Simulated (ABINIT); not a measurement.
# Band structure of CaF₂

Fluorite (CaF₂), cubic, space group Fm3̄m (No. 225), a = 5.462 Å. These bands were taken from an LDA calculation by ABINIT (a plane-wave cutoff of 980 eV). Dots are the computed points. Zero is the top of the valence band.

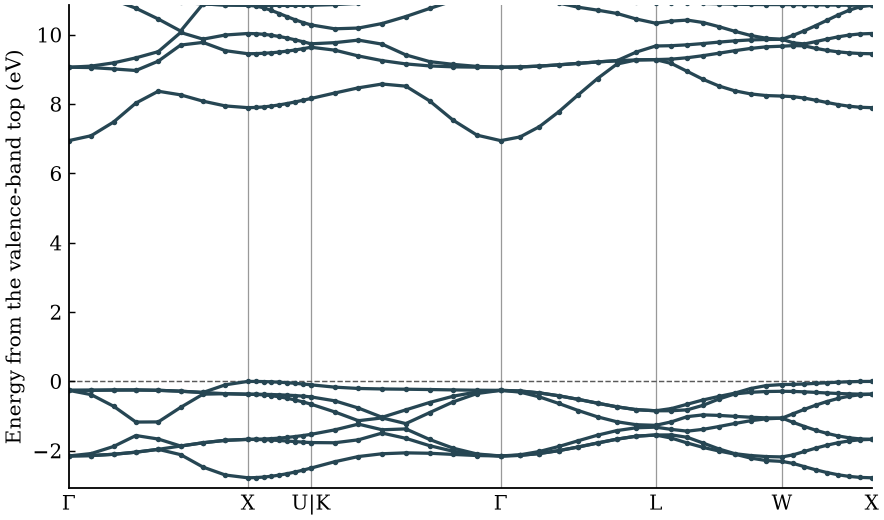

On the lines shown, the highest filled state is at X, the lowest empty one at Γ. That makes an indirect gap of 6.95 eV. Vertical transitions start at 7.21 eV, at Γ. The top valence bands (6 of them) reach down to −2.8 eV. LDA as a rule gives too small a gap, so the measured one is probably larger.

```
point  highest filled (eV)  lowest empty (eV)  difference (eV)
    Γ                −0.26               6.95             7.21
    X                 0.00               7.90             7.90
    U                −0.10               8.16             8.26
    K                −0.10               8.16             8.26
    L                −0.85               9.29            10.13
    W                −0.09               8.23             8.32
```

Measured cost of this study's runs, whether or not they are used above (ABINIT, LDA, CaF2, 3 atoms, cutoff 36 Ha), all on 1 thread of Arm Neoverse V1, shared host:

| run | k-mesh | wall time |
| --- | --- | --- |
| SCF | 6×6×6 | 24 s |
| bands | – | 40 s |

Each time is that of one step. Some steps read the files of earlier runs, which need not all be listed here.
